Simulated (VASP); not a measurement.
# DyB₂C₂: which moments are parallel?

DyB₂C₂ (space group P4/mbm, No. 127). Collinear spins, PBEsol+U in VASP. Arrows show the moments; their direction in space is only a way to draw them. Other atoms are drawn small. Thin lines mark a cell that repeats in the calculation.

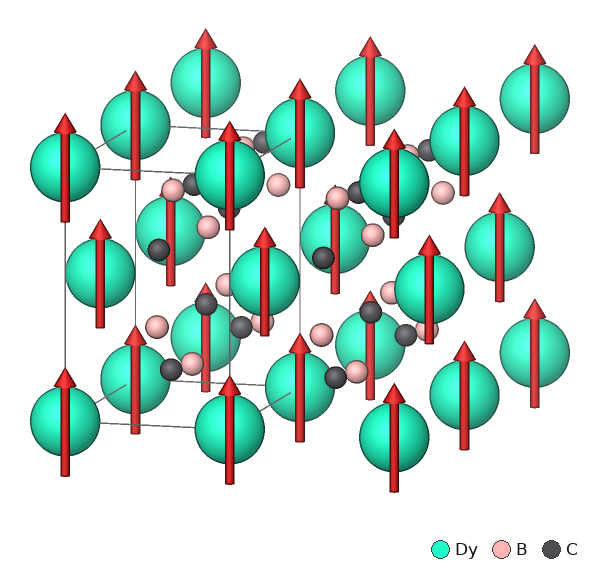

The Dy atoms carry 4.94 μB each, as VASP attributes them to the atoms. All Dy moments point the same way: the order is ferromagnetic. One run doesn't tell whether another order has a lower energy.

Measured cost: 6.5 min on 4 MPI ranks of AMD EPYC 7R43 (Zen 3), shared host (VASP, SCF, PBEsol+U, spin-polarised, DyB2C2, 10 atoms, k-mesh 6×6×10, cutoff 480 eV).
